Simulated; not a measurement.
# Mg_B (+1) in a 54-atom cell of BP (F-43m)

How does the lattice of BP (F-43m) respond to Mg_B at charge +1, and which states lie at the filling edge? The model is a cell of 54 host atoms with 1 B taken out and 1 Mg put in.

Main program and level: unnamed code; plane-wave PAW DFT, r2SCAN; relaxation and single points of a defect supercell at fixed charge in a uniform background.

## Step 1: The structure

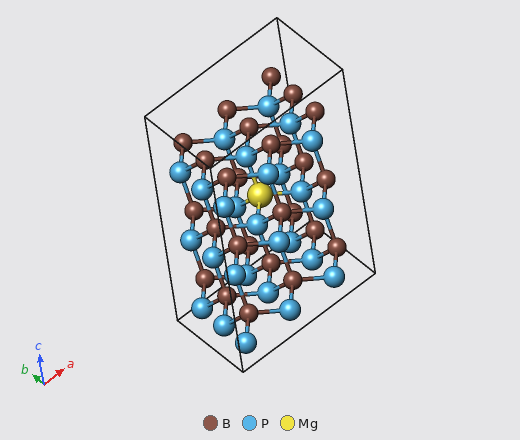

The cell as given, slightly off an axis (boron brown, phosphorus blue, magnesium yellow).

The cell holds 54 atoms: 26 B, 27 P and 1 Mg. Its edges and angles: a = 9.623 Å, b = 9.623 Å, c = 9.623 Å, α = 60.0°, β = 60.0°, γ = 60.0°. It derives from BP (space group F-43m). Nearest the centre at fractional (0.667, 0.333, 0.667): Mg47 at 0.00 Å, P22 at 1.96 Å, P40 at 1.96 Å, P24 at 1.96 Å, P28 at 1.96 Å, B41 at 3.21 Å, B35 at 3.21 Å, B29 at 3.21 Å. The cell carries charge +1.

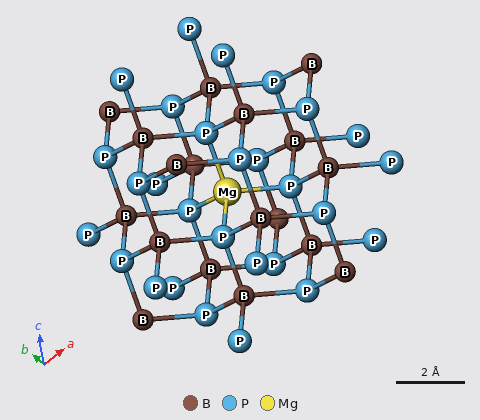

The atoms within 5 Å of the centre.

Known beforehand: the electronic dielectric constant, 9.31, and the static one, 9.42, computed on the host (DFPT, PBEsol, on the r2SCAN cell), and a cell off the functional's own equilibrium shifts the ionic part.

The cell's shortest repeat is 9.6 Å.

## Step 2: Geometry, r2SCAN

Each atom starts 0.05 Å or so off its site in a random direction: a symmetric start keeps its symmetry, and would miss off-centre moves and Jahn–Teller distortions. Forces are taken on a 2×2×2 shifted mesh. The cell holds 1 electron fewer than the neutral one, with a uniform background that keeps it neutral on the whole.

File qp1.relax/input.yaml:

```yaml
crystal:
  lattice:
    - [0.0, 6.80455623, 6.80455623]
    - [6.80455623, 0.0, 6.80455623]
    - [6.80455623, 6.80455623, 0.0]
  atoms:
    - { symbol: B, position: [0.0, 0.0, 0.0] }
    - { symbol: P, position: [0.25, 0.25, 0.25] }
    - { symbol: B, position: [0.0, 0.0, 0.33333333] }
    - { symbol: P, position: [0.25, 0.25, 0.58333333] }
    - { symbol: B, position: [0.0, 0.0, 0.66666667] }
    - { symbol: P, position: [0.25, 0.25, 0.91666667] }
    - { symbol: B, position: [0.0, 0.33333333, 0.0] }
    - { symbol: P, position: [0.25, 0.58333333, 0.25] }
    - { symbol: B, position: [0.0, 0.33333333, 0.33333333] }
    - { symbol: P, position: [0.25, 0.58333333, 0.58333333] }
    - { symbol: B, position: [0.0, 0.33333333, 0.66666667] }
    - { symbol: P, position: [0.25, 0.58333333, 0.91666667] }
    - { symbol: B, position: [0.0, 0.66666667, 0.0] }
    - { symbol: P, position: [0.25, 0.91666667, 0.25] }
    - { symbol: B, position: [0.0, 0.66666667, 0.33333333] }
    - { symbol: P, position: [0.25, 0.91666667, 0.58333333] }
    - { symbol: B, position: [0.0, 0.66666667, 0.66666667] }
    - { symbol: P, position: [0.25, 0.91666667, 0.91666667] }
    - { symbol: B, position: [0.33333333, 0.0, 0.0] }
    - { symbol: P, position: [0.58333333, 0.25, 0.25] }
    - { symbol: B, position: [0.33333333, 0.0, 0.33333333] }
    - { symbol: P, position: [0.58333333, 0.25, 0.58333333] }
    - { symbol: B, position: [0.33333333, 0.0, 0.66666667] }
    - { symbol: P, position: [0.58333333, 0.25, 0.91666667] }
    - { symbol: B, position: [0.33333333, 0.33333333, 0.0] }
    - { symbol: P, position: [0.58333333, 0.58333333, 0.25] }
    - { symbol: B, position: [0.33333333, 0.33333333, 0.33333333] }
    - { symbol: P, position: [0.58333333, 0.58333333, 0.58333333] }
    - { symbol: B, position: [0.33333333, 0.33333333, 0.66666667] }
    - { symbol: P, position: [0.58333333, 0.58333333, 0.91666667] }
    - { symbol: B, position: [0.33333333, 0.66666667, 0.0] }
    - { symbol: P, position: [0.58333333, 0.91666667, 0.25] }
    - { symbol: B, position: [0.33333333, 0.66666667, 0.33333333] }
    - { symbol: P, position: [0.58333333, 0.91666667, 0.58333333] }
    - { symbol: B, position: [0.33333333, 0.66666667, 0.66666667] }
    - { symbol: P, position: [0.58333333, 0.91666667, 0.91666667] }
    - { symbol: B, position: [0.66666667, 0.0, 0.0] }
    - { symbol: P, position: [0.91666667, 0.25, 0.25] }
    - { symbol: B, position: [0.66666667, 0.0, 0.33333333] }
    - { symbol: P, position: [0.91666667, 0.25, 0.58333333] }
    - { symbol: B, position: [0.66666667, 0.0, 0.66666667] }
    - { symbol: P, position: [0.91666667, 0.25, 0.91666667] }
    - { symbol: B, position: [0.66666667, 0.33333333, 0.0] }
    - { symbol: P, position: [0.91666667, 0.58333333, 0.25] }
    - { symbol: B, position: [0.66666667, 0.33333333, 0.33333333] }
    - { symbol: P, position: [0.91666667, 0.58333333, 0.58333333] }
    - { symbol: Mg, position: [0.66666667, 0.33333333, 0.66666667] }
    - { symbol: P, position: [0.91666667, 0.58333333, 0.91666667] }
    - { symbol: B, position: [0.66666667, 0.66666667, 0.0] }
    - { symbol: P, position: [0.91666667, 0.91666667, 0.25] }
    - { symbol: B, position: [0.66666667, 0.66666667, 0.33333333] }
    - { symbol: P, position: [0.91666667, 0.91666667, 0.58333333] }
    - { symbol: B, position: [0.66666667, 0.66666667, 0.66666667] }
    - { symbol: P, position: [0.91666667, 0.91666667, 0.91666667] }
  host:
    repeats: [3, 3, 3]
    atoms:
      - { symbol: B, position: [0.0, 0.0, 0.0] }
      - { symbol: P, position: [0.75, 0.75, 0.75] }
total_charge: 1
basis:
  ecutwfc: 500
  xc_grid: 2
hamiltonian:
  xc: r2scan
  pseudopotentials: { kind: paw, paw: { folder: soft_1 } }
kpoints:
  mp_grid: { grid: [2, 2, 2], shift: [0.5, 0.5, 0.5] }
scf:
  occupations: { method: fixed }
  max_iter: 80
output:
  forces: true
  charged_corrections:
    epsilon: 9.31
    static_epsilon: 9.42
    defect_position: [0.666667, 0.333333, 0.666667]
relax:
  f_tol: 0.02
  max_steps: 80
  random_displacement: { amplitude: 0.05, seed: 8132 }
checkpoint:
  write: "../qp1.relax.run"
  compress: false
  write_wavefunctions: true
  write_every: 100000
```

Command:

```
$ dft run input.yaml --threads 4 --pin off --max-ram 7536MiB --backend cpu --events-out ev --progress --plain --runs-dir out
```

Numbers of over 12 decimals in the logs are rounded to 6 here.

What it wrote:

```text
[... repeated set-up lines and file paths are left out, and long positions are rounded to six places ...]
Engine: dft, aarch64-unknown-linux-gnu
Pseudopotentials: kind: paw
Pseudopotential: B, paw, valence charge 3, recommended cutoff 500 eV (meta_gga), soft_1/B.paw
Pseudopotential: P, paw, valence charge 5, recommended cutoff 500 eV (meta_gga), soft_1/P.paw
Pseudopotential: Mg, paw, valence charge 10, recommended cutoff 500 eV (meta_gga), soft_1/Mg.paw
Functional definition: r2SCAN
  parameter k0 = 0.174
  parameter k1 = 0.065
  parameter a1 = 4.9479
  exchange = r2scan_x(k0 = k0, k1 = k1, a1 = a1)
  correlation = r2scan_c
Crystal: 54 atoms, lattice volume = 630.129 Å³
Basis set: ecut = 500 eV, 16049 PW (Γ), exchange–correlation on 144×144×144 points (8 copies of the dense FFT grid, shifted against one another)
Bands: 165, of which v1, the nominal top of the filled ones, is band 111 counted from 1 (110 counted from 0)
Symmetry: 1 space group operations
k-points: 4 of 8 (time reversal used)
Non-local potential: B, projectors of the file, l = 0: 2, l = 1: 2, l = 2: 1
Non-local potential: P, projectors of the file, l = 0: 2, l = 1: 2, l = 2: 1
Non-local potential: Mg, projectors of the file, l = 0: 3, l = 1: 2, l = 2: 1
PAW form: soft (Blöchl's): semilocal exchange-correlation on the pseudo side does not see the compensation charge
PAW frozen core: B, regenerated for the run's functional (the file was generated under x = pbe(κ = 0.804, μ = 0.219515), c = pbe(β = 0.066725))
PAW frozen core: P, regenerated for the run's functional (the file was generated under x = pbe(κ = 0.804, μ = 0.219515), c = pbe(β = 0.066725))
PAW frozen core: Mg, regenerated for the run's functional (the file was generated under x = pbe(κ = 0.804, μ = 0.219515), c = pbe(β = 0.066725))
PAW one-centre angular grid: B, 302 points (default); XC on 223 of its mesh's 2233 points in the sphere
PAW one-centre angular grid: P, 302 points (default); XC on 160 Gauss nodes
PAW one-centre angular grid: Mg, 302 points (default); XC on 224 Gauss nodes
Initial density: superposition of atomic densities (chi_scale 0.1, normalization cell, long waves kept (reshape's long-wave potential 0.14 eV rms))
Initial wavefunctions: pseudopotential atomic-orbital guess
Functional: x = r2scan, c = r2scan; τ floored in thin density (d = 2e-4 eV/Å³)
SCF iter   1: F=—  HF=-26531.142739 eV  |F-HF|=—  |Δ(HF+E_count)|=         —  Δρ=8.52e-2  dr2=5.62e1  dr2_τ=5.31e0  ethr=3.10e-3  ⟨swp⟩=6.0  Hψ=2514  notcnv=0  defer=207
preconditioner: auto → Resta (q_TF=auto, 2.293 Å⁻¹)  ε∞=4.5  [insulator: Δε(μ)=0.191 eV  Ē_g=11.623 eV  n_scr=136 (ndim 8)  ℏωp=21.6 eV  f_vac=0.000  ε∞_Penn≈4.5]
SCF iter   2: F=—  HF=-26520.572992 eV  |F-HF|=—  |Δ(HF+E_count)|=    1.06e1  Δρ=4.27e-2  dr2=1.16e1  dr2_τ=2.17e-1  ethr=3.10e-3  ⟨swp⟩=4.0  Hψ=1201  notcnv=0  defer=206
SCF iter   3: F=—  HF=-26519.452254 eV  |F-HF|=—  |Δ(HF+E_count)|=    1.12e0  Δρ=9.48e-3  dr2=6.78e-1  dr2_τ=1.51e-2  ethr=3.10e-3  ⟨swp⟩=3.2  Hψ=1103  notcnv=0  defer=208
SCF iter   4: F=—  HF=-26519.506242 eV  |F-HF|=—  |Δ(HF+E_count)|=   5.40e-2  Δρ=3.67e-3  dr2=2.24e-1  dr2_τ=5.74e-3  ethr=3.06e-4  ⟨swp⟩=3.5  Hψ=1120  notcnv=0  defer=208
SCF iter   5: F=—  HF=-26519.469897 eV  |F-HF|=—  |Δ(HF+E_count)|=   3.63e-2  Δρ=1.38e-3  dr2=1.53e-2  dr2_τ=4.47e-4  ethr=1.01e-4  ⟨swp⟩=3.2  Hψ=669  notcnv=0  defer=208
SCF iter   6: F=—  HF=-26519.472112 eV  |F-HF|=—  |Δ(HF+E_count)|=   2.22e-3  Δρ=1.04e-3  dr2=1.60e-2  dr2_τ=2.83e-4  ethr=6.87e-6  ⟨swp⟩=3.2  Hψ=931  notcnv=0  defer=208
SCF iter   7: F=—  HF=-26519.470972 eV  |F-HF|=—  |Δ(HF+E_count)|=   1.14e-3  Δρ=2.73e-4  dr2=1.04e-3  dr2_τ=2.25e-5  ethr=6.87e-6  ⟨swp⟩=3.0  Hψ=648  notcnv=0  defer=208
SCF iter   8: F=—  HF=-26519.470655 eV  |F-HF|=—  |Δ(HF+E_count)|=   3.17e-4  Δρ=7.53e-5  dr2=5.70e-5  dr2_τ=1.36e-6  ethr=4.69e-7  ⟨swp⟩=2.0  Hψ=793  notcnv=0  defer=208
SCF iter   9: F=-26519.470648 eV  HF=-26519.470655 eV  |F-HF|=7.05e-6  |Δ(HF+E_count)|=   2.93e-8  Δρ=2.90e-5  dr2=9.84e-6  dr2_τ=1.79e-7  ethr=4.50e-9  ⟨swp⟩=6.0  Hψ=2180  notcnv=0
SCF 1 converged in 9 iterations: F = -26519.470648 eV  dr2 = 9.84e-6
  greatest PAW one-centre occupation: 1.000 electrons in one spin orbital (limit 2), on the Mg atom at site 46 (counted from 0), in its partial waves of l = 0
relax step   1: F+E_penalty+E_count = -26519.47064783 eV  Δ(F+E_penalty+E_count) = +0.000e0 eV  max|allowed force component| = 5.853e0 eV/Å  Δτ_max = 0.0000 Å  (9 SCF iters, dr2 threshold 1.00e-5 eV, accepted)
[... the SCF cycles and remarks between the steps are left out from here to the last step ...]
relax step   2: F+E_penalty+E_count = -26524.12226916 eV  Δ(F+E_penalty+E_count) = -4.652e0 eV  max|allowed force component| = 2.117e0 eV/Å  Δτ_max = 0.1980 Å  (7 SCF iters, dr2 threshold 1.00e-4 eV, accepted)
relax step   3: F+E_penalty+E_count = -26525.05638122 eV  Δ(F+E_penalty+E_count) = -9.341e-1 eV  max|allowed force component| = 4.005e-1 eV/Å  Δτ_max = 0.1103 Å  (6 SCF iters, dr2 threshold 1.00e-4 eV, accepted)
relax step   4: F+E_penalty+E_count = -26525.01815812 eV  Δ(F+E_penalty+E_count) = +3.822e-2 eV  max|allowed force component| = 7.969e-1 eV/Å  Δτ_max = 0.1064 Å  (7 SCF iters, dr2 threshold 1.00e-5 eV, rejected (line search))
relax step   5: F+E_penalty+E_count = -26525.09955703 eV  Δ(F+E_penalty+E_count) = -4.318e-2 eV  max|allowed force component| = 5.484e-2 eV/Å  Δτ_max = 0.0449 Å  (8 SCF iters, accepted)
relax step   6: F+E_penalty+E_count = -26525.10033992 eV  Δ(F+E_penalty+E_count) = -7.829e-4 eV  max|allowed force component| = 2.536e-2 eV/Å  Δτ_max = 0.0056 Å  (6 SCF iters, accepted)
relax step   7: F+E_penalty+E_count = -26525.10061577 eV  Δ(F+E_penalty+E_count) = -2.758e-4 eV  max|allowed force component| = 6.831e-3 eV/Å  Δτ_max = 0.0021 Å  (5 SCF iters, accepted)
relax step   8: F+E_penalty+E_count = -26525.10062344 eV  Δ(F+E_penalty+E_count) = -7.669e-6 eV  max|allowed force component| = 1.861e-3 eV/Å  Δτ_max = 0.0008 Å  (5 SCF iters, accepted)
SCF iter   1: F=—  HF=-26525.100623 eV  |F-HF|=—  |Δ(HF+E_count)|=         —  Δρ=2.75e-5  dr2=4.98e-6  dr2_τ=2.78e-6  ethr=2.54e-8  ⟨swp⟩=5.0  Hψ=1297  notcnv=0  defer=208
SCF iter   2: F=—  HF=-26525.100625 eV  |F-HF|=—  |Δ(HF+E_count)|=   2.22e-6  Δρ=2.03e-5  dr2=5.01e-6  dr2_τ=1.05e-7  ethr=2.24e-9  ⟨swp⟩=2.0  Hψ=1136  notcnv=0  defer=208
SCF iter   3: F=—  HF=-26525.100625 eV  |F-HF|=—  |Δ(HF+E_count)|=   1.36e-7  Δρ=1.19e-5  dr2=1.03e-6  dr2_τ=2.89e-8  ethr=2.24e-9  ⟨swp⟩=2.0  Hψ=481  notcnv=0  defer=208
SCF iter   4: F=—  HF=-26525.100625 eV  |F-HF|=—  |Δ(HF+E_count)|=   9.37e-8  Δρ=4.50e-6  dr2=1.76e-7  dr2_τ=2.65e-9  ethr=4.65e-10  ⟨swp⟩=2.0  Hψ=918  notcnv=0  defer=208
SCF iter   5: F=-26525.100625 eV  HF=-26525.100625 eV  |F-HF|=4.37e-11  |Δ(HF+E_count)|=   1.76e-8  Δρ=8.65e-7  dr2=4.30e-9  dr2_τ=1.15e-10  ethr=4.50e-11  ⟨swp⟩=5.0  Hψ=1762  notcnv=0
SCF 9 converged in 5 iterations: F = -26525.100625 eV  dr2 = 4.30e-9
relax step   9: F+E_penalty+E_count = -26525.10062539 eV  Δ(F+E_penalty+E_count) = -1.957e-6 eV  max|allowed force component| = 5.906e-4 eV/Å  Δτ_max = 0.0007 Å  (5 SCF iters, accepted)
NSCF: frozen V_eff on 4 k-points
the band table was solved once a step of the walk had ended and its energy, with any forces and stress, was formed, with the checks that follow a solve (4013 applications of the Hamiltonian). They found nothing against the state; [...]
iter 1 solved again at ethr=1.86e-12 eV; its pass at ethr=3.10e-3 eV (dr2=4.13e-9 eV) is discarded
SCF iter   1: F=—  HF=-26525.100625 eV  |F-HF|=—  |Δ(HF+E_count)|=         —  Δρ=8.64e-7  dr2=4.29e-9  dr2_τ=1.16e-10  ethr=1.86e-12  ⟨swp⟩=2.0  Hψ=2263  notcnv=0
SCF iter   2: F=-26525.100625 eV  HF=-26525.100625 eV  |F-HF|=2.13e-9  |Δ(HF+E_count)|=   1.39e-9  Δρ=6.50e-7  dr2=4.21e-9  dr2_τ=7.89e-11  ethr=1.86e-12  ⟨swp⟩=3.0  Hψ=1138  notcnv=0
SCF 10 converged in 2 iterations: F = -26525.100625 eV  dr2 = 4.21e-9
NSCF: frozen V_eff on 4 k-points
the band table was solved once a step of the walk had ended and its energy, with any forces and stress, was formed, with the checks that follow a solve (2475 applications of the Hamiltonian). They found nothing against the state; [...]
SCF converged after 2 iterations
Free energy (F): -26525.100625 eV
Harris-Foulkes:  -26525.100625 eV  (|F-HF|=2.13e-9)
Internal energy: -26525.100625 eV  (E = F + TS)
E sigma→0 (E₀):  -26525.100625 eV
Fermi energy:    9.668691 eV
--- Per-component energies (eV) ---
  E_band       = 197.874199
  E_kinetic    = 3282.811289
  E_local      = -3440.708225  (includes V_loc(G=0)·N_el)
  E_nonlocal   = 1239.143628
  E_hartree    = 1121.852610
  E_xc         = -2730.063997
  E_vxc        = -2932.191306  (∫ρ·V_xc dr)
  E_paw        = -17655.470864  (= ΣΔE_a)
  E_vpaw       = -328.385443  (= ΣTr[D̂ρ^β])
  E_aug_tail   = -0.000014  (compensation charges beyond the density's cutoff)
  E_vtau       = 133.499072  (kinetic-family band-sum trace: ∫τ·v_τ [+ j·A + Jᵃ·Aᵃ] dr)
  E_ewald      = -8339.706605
  E_core_change = -2.958447  (= ΣΔE_core)
  E_smearing   = -0.000000  (= −TS)
  E_closure    = 0.000000  (closes the sum)
  E_deformation_potential = 16.416226  (in the stress; not in F)
  Σ components = -26525.100625   (vs F -26525.100625, Δ=0.00e0)
--- Forces (eV/Å), atoms counted from 1 ---
  atom   1  B      0.00009560    -0.00002171     0.00007835
  atom   2  P      0.00017024    -0.00041953     0.00015301
  [... 19 atoms left out ...]
  atom  22  P      0.00058488     0.00033154     0.00058829
  [... 1 atom left out ...]
  atom  24  P      0.00012371     0.00005029    -0.00008045
  atom  25  B     -0.00005017     0.00004999     0.00000214
  [... 2 atoms left out ...]
  atom  28  P     -0.00014939     0.00025856    -0.00009625
  atom  29  B     -0.00048024     0.00001807     0.00008102
  [... 5 atoms left out ...]
  atom  35  B     -0.00016462     0.00007059     0.00004062
  [... 4 atoms left out ...]
  atom  40  P      0.00004931    -0.00033671     0.00024020
  atom  41  B     -0.00009207    -0.00034163    -0.00001320
  [... 3 atoms left out ...]
  atom  45  B     -0.00000461    -0.00001769    -0.00020624
  [... 1 atom left out ...]
  atom  47  Mg     0.00049990    -0.00019669    -0.00013162
  [... 7 atoms left out ...]
  max |Σ_I F_I| component: 4.38e-3 eV/Å
--- Charged-cell corrections in eV (Makov–Payne, q = +1.000 e, ε = 9.420) ---
  F (periodic)     = -26525.100625  (uncorrected; the corrections below are reported, never added to it)
  E_corr1          = +0.257494  (monopole, q²α_M/2εL)
  F Makov-Payne    = -26524.843131  (F + E_corr1; no measured alignment; for a localised charge, not one spread in a band: unchecked)
  no potential alignment in this run, which stands beside a crystal: run the host's input off dft write-host-input, and read the two finished runs by dft place-levels (neither reads a slab, a wire or a sheet, whose cell leaves a vacuum)
--- Band table (eV) ---
  k-point 0: bands = ["-67.9591", "-33.1013", "-33.0887", "-33.0503", [... 157 left out ...] "15.5427", "15.6411", "15.8760", "15.8872"]
  k-point 1: bands = ["-67.9591", "-33.1013", "-33.0887", "-33.0503", [... 157 left out ...] "15.6570", "15.7275", "15.8962", "15.9015"]
  [... further k-points left out ...]
--- Relaxed structure (9 steps of the walk, 8 accepted, 0 SCFs on fresh bases) ---
  F+E_penalty+E_count = -26525.10062539 eV   max|allowed force component| = 5.906e-4 eV/Å
  atoms:
    - { symbol: B, position: [-0.000281, -0.001029, 0.001154] }
    - { symbol: P, position: [0.248912, 0.249453, 0.252517] }
    [... 19 atoms left out ...]
    - { symbol: P, position: [0.573790, 0.240434, 0.575735] }
    [... 1 atom left out ...]
    - { symbol: P, position: [0.567411, 0.233525, 0.964478] }
    - { symbol: B, position: [0.328573, 0.333784, 0.001908] }
    [... 2 atoms left out ...]
    - { symbol: P, position: [0.568089, 0.627735, 0.569223] }
    - { symbol: B, position: [0.329969, 0.332264, 0.667272] }
    [... 5 atoms left out ...]
    - { symbol: B, position: [0.328386, 0.667683, 0.668469] }
    [... 4 atoms left out ...]
    - { symbol: P, position: [0.958786, 0.235356, 0.570368] }
    - { symbol: B, position: [0.665951, -0.003676, 0.667331] }
    [... 3 atoms left out ...]
    - { symbol: B, position: [0.665993, 0.332359, 0.331255] }
    [... 1 atom left out ...]
    - { symbol: Mg, position: [0.668439, 0.336502, 0.672000] }
    [... 7 atoms left out ...]
```

The job ended after 3.9 min (4 threads of Arm Neoverse V2, shared host; peak memory 3 GiB; 15 min of CPU time).

The steps of the relaxation:

```tsv
step	energy less that of the first step (eV)	largest force component (eV/Å)
1	0.0000	5.8530
2	-4.6516	2.1171
3	-5.5857	0.4005
4	-5.5475	0.7969
5	-5.6289	0.0548
6	-5.6297	0.0254
7	-5.6300	0.0068
8	-5.6300	0.0019
9	-5.6300	0.0006
```

Relaxation step 4 was tried and not accepted.

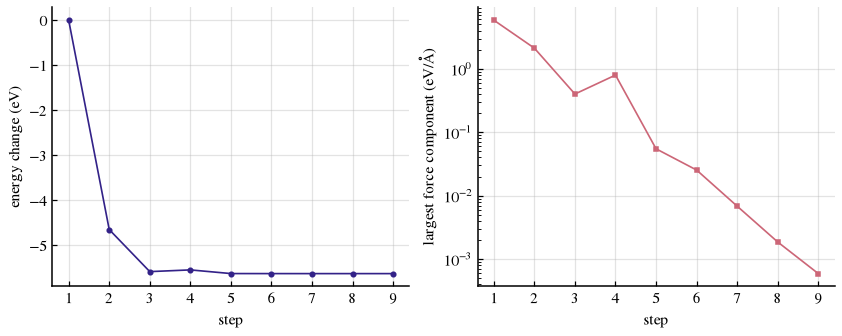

Energy and largest force along the relaxation.

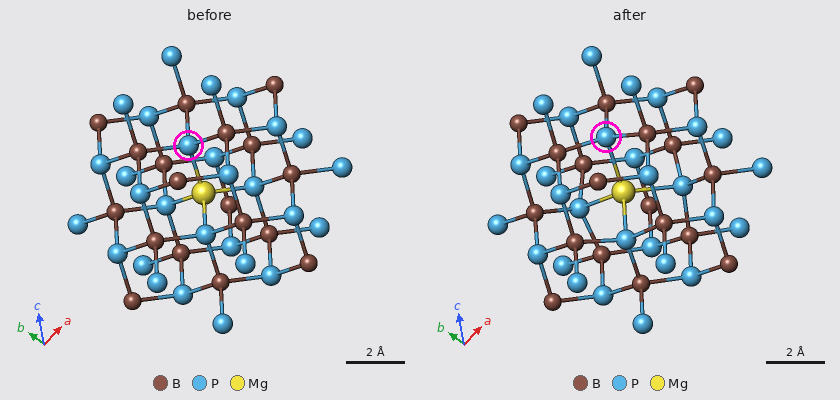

Before and after: the atoms that start within 5 Å of the centre. P24, which moves most, is ringed if it is among them.

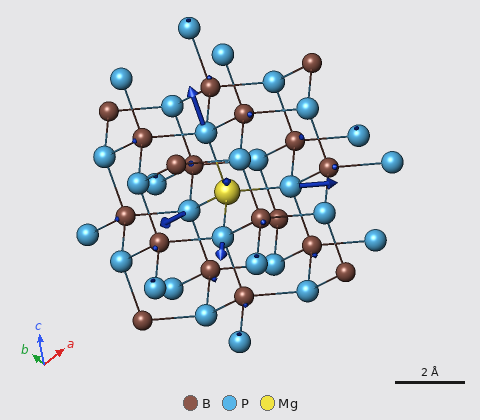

Displacements in the relaxation from the typed sites near the centre, exaggerated, the mean shift taken out; the longest in the cell stands for 0.37 Å.

The atoms that moved most (Å, from the sites as typed, ahead of the random displacement, the mean shift of all atoms taken out):

```tsv
atom	dx	dy	dz	length
P24	0.208	0.211	-0.213	0.365
P28	0.201	-0.205	0.205	0.353
P40	-0.193	0.193	0.194	0.335
P22	-0.122	-0.122	-0.123	0.212
Mg47	0.053	0.043	0.041	0.079
B51	-0.034	-0.026	0.017	0.046
B9	-0.029	-0.028	0.018	0.044
B11	-0.003	0.027	0.030	0.041
```

The largest force component ends at 0.0006 eV/Å, within the tolerance of 0.02 eV/Å. The energy fell by 5.63 eV, counted from the randomly displaced start.

Neighbours of Mg47 at the end:

```tsv
atom	distance (Å)
P22	2.255
P40	2.283
P28	2.290
P24	2.299
B43	3.177
B53	3.181
B11	3.190
B25	3.224
B35	3.231
B37	3.232
B51	3.241
B5	3.249
B9	3.251
```

(Continued in part 2 of 2.)

[Logs are printed without paths, hosts, clocks, repeated set-up lines and the standing remarks that a program may print on its own settings, such as how far it seeks lower states.]

[Hosts, paths, dates, database ids (printed as entryN), source tags and the programs' standing remarks are cut or masked in the printed files.]

[A defect's name tells the site on which it was built; relaxed atoms can leave that site.]

[For some hosts the program warned that the k-mesh of the response run may be too coarse for force constants and the static dielectric constant; such warnings are not shown here.]
